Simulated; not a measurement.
# GdRhGe: which moments are parallel?

GdRhGe, orthorhombic, space group Pnma (No. 62). Collinear spins, PBEsol+U. Red arrows stand for moments up, blue ones for moments down; the arrows' direction in space is only a way to draw them. Other atoms are drawn small. Thin lines mark a cell that repeats in the calculation.

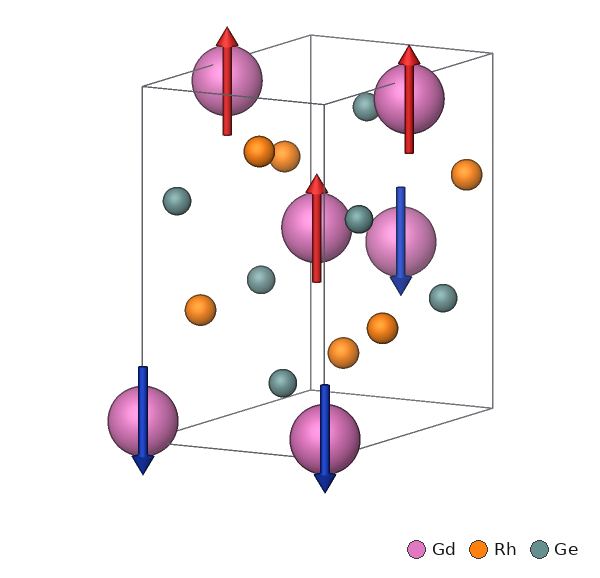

The Gd atoms carry 7.08 μB each, as the program attributes them to the atoms. Counted once each, as many moments point up as down, so the order is antiferromagnetic; the picture shows some atoms more than once. Seen from any one Gd atom, of the 4 Gd at 3.61 Å, 2 are parallel and 2 antiparallel; both Gd at 4.35 Å are parallel; both Gd at 5.08 Å are parallel. Whether this order is the lowest in energy takes runs of other orders to tell.

Cost of the run (SCF, PBEsol+U, spin-polarised, GdGeRh, 12 atoms, k-mesh 8×6×6, cutoff 420 eV): 4.8 min of wall time on 8 threads of Arm Neoverse N1, shared host.
